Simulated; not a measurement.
**CuBiSeO: one candidate structure**

Where does CuBiSeO go from the start given, structure listed in a database for this formula (P4/nmm, No. 129)?

Program: an electronic-structure code. Level of theory: DFT PBE, scalar-relativistic, plane waves, PAW. These are calculated values, not measurements.

### Step 1. The starting structure

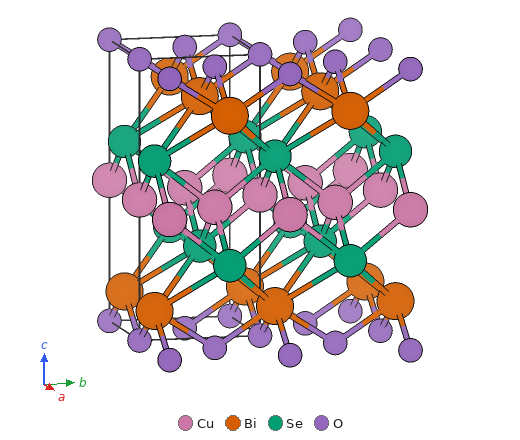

Start, viewed slightly off an axis; copper pink, bismuth orange, selenium teal, oxygen purple. 2×2×1 cells are drawn. Atoms on the faces are drawn again on the opposite ones.

Structure file:

```xyz
8
Lattice="3.9497 0.0000 0.0000 0.0000 3.9497 0.0000 0.0000 0.0000 9.0675" Properties=species:S:1:pos:R:3 pbc="T T T"
Cu    0.0000    0.0000    4.5338
Cu    1.9749    1.9749    4.5338
Bi    0.0000    1.9749    7.7997
Bi    1.9749    0.0000    1.2678
Se    1.9749    0.0000    6.1008
Se    0.0000    1.9749    2.9667
O     1.9749    1.9749    0.0000
O     0.0000    0.0000    0.0000
```

### Step 2. A first look at the start

input.yaml

```yaml
crystal:
  lattice:
    - [3.949713, 0.0, 0.0]
    - [0.0, 3.949713, 0.0]
    - [0.0, 0.0, 9.067505]
  atoms:
    - { symbol: Cu, position: [0.0, 0.0, 0.5], spin: 1.0 }
    - { symbol: Cu, position: [0.5, 0.5, 0.5], spin: 1.0 }
    - { symbol: Bi, position: [0.0, 0.5, 0.860179] }
    - { symbol: Bi, position: [0.5, 0.0, 0.139821] }
    - { symbol: Se, position: [0.5, 0.0, 0.672824] }
    - { symbol: Se, position: [0.0, 0.5, 0.327176] }
    - { symbol: O, position: [0.5, 0.5, 0.0] }
    - { symbol: O, position: [0.0, 0.0, 0.0] }
basis:
  ecutwfc: 420
kpoints:
  mp_grid: { grid: [4, 4, 2] }
hamiltonian:
  xc: pbe
scf:
  occupations: { method: gaussian, width: 0.1 }
  lower_state_search: "off"
output:
  forces: true
  stress: true
  eigenvalues: true
  populations: true
magnetization:
  spin_polarized: true
```

The run is started by

```bash
dft run input.yaml --threads 1 --pin off --max-ram 2560MiB --backend cpu --events-out ev --progress --plain --runs-dir out
```

The program printed, shortened:

```text
[...]
SCF converged after 16 iterations
Magnetization: -0.0000 μB (56.0000 up, 56.0000 down)
Absolute magnetization: 0.0000 μB (∫|ρ↑−ρ↓|, with the PAW one-centre terms)
Spin contamination: 0.0000 ħ² per cell (⟨S²⟩ above its minimum at these occupations)
[...]
Free energy (F): -50116.602383 eV
[...]
E sigma→0 (E₀):  -50116.601472 eV
Entropy (-TS):   -0.001822 eV (-0.228 meV/atom)
Fermi energy:    12.154031 eV
[...]
--- Forces (eV/Å), atoms counted from 1 ---
  atom   1  Cu    -0.00000000     0.00000000     0.00000000
  atom   2  Cu     0.00000000     0.00000000     0.00000000
  atom   3  Bi     0.00000000     0.00000000    -0.13928545
[...]
  atom   7  O      0.00000000     0.00000000    -0.00000000
  atom   8  O      0.00000000     0.00000000    -0.00000000
[...]
--- Stress (GPa, compression-positive) ---
        0.486205       0.000000       0.000000
        0.000000       0.486205       0.000000
        0.000000       0.000000       0.384582
  P = ⅓ Tr σ = 0.4523 GPa (4.523 kbar)
--- Band table (eV; the first three rows and the last of 24) ---
[...]
--- Löwdin populations: 8 sites ---
  site symbol       q [e]    m [muB]
     0     Cu     18.4719    -0.0000
     1     Cu     18.4719    -0.0000
     2     Bi     13.7912    -0.0000
     3     Bi     13.7912    -0.0000
     4     Se     16.6927     0.0000
     5     Se     16.6927     0.0000
     6      O      6.7817     0.0000
     7      O      6.7817     0.0000
  spilling = 0.004687 (of n_electrons = 112.000000)
```

Wall time 34 s (1 thread of Arm Neoverse V1, shared host); peak memory 0.52 GiB.

By site:

```csv
atom,Löwdin electrons
Cu1,18.47
Cu2,18.47
Bi3,13.79
Bi4,13.79
Se5,16.69
Se6,16.69
O7,6.78
O8,6.78
```

The Löwdin counts miss 0.53 of the 112 electrons, which the atomic orbitals do not span, so they are no charges.

The probe gives pressure 0.5 GPa, largest force 0.14 eV/Å, gap on this mesh 0.25 eV. By this gap the next run takes a mesh of 10×10×4 and a smearing of 0.01 eV.

[end of part 1 of 3]
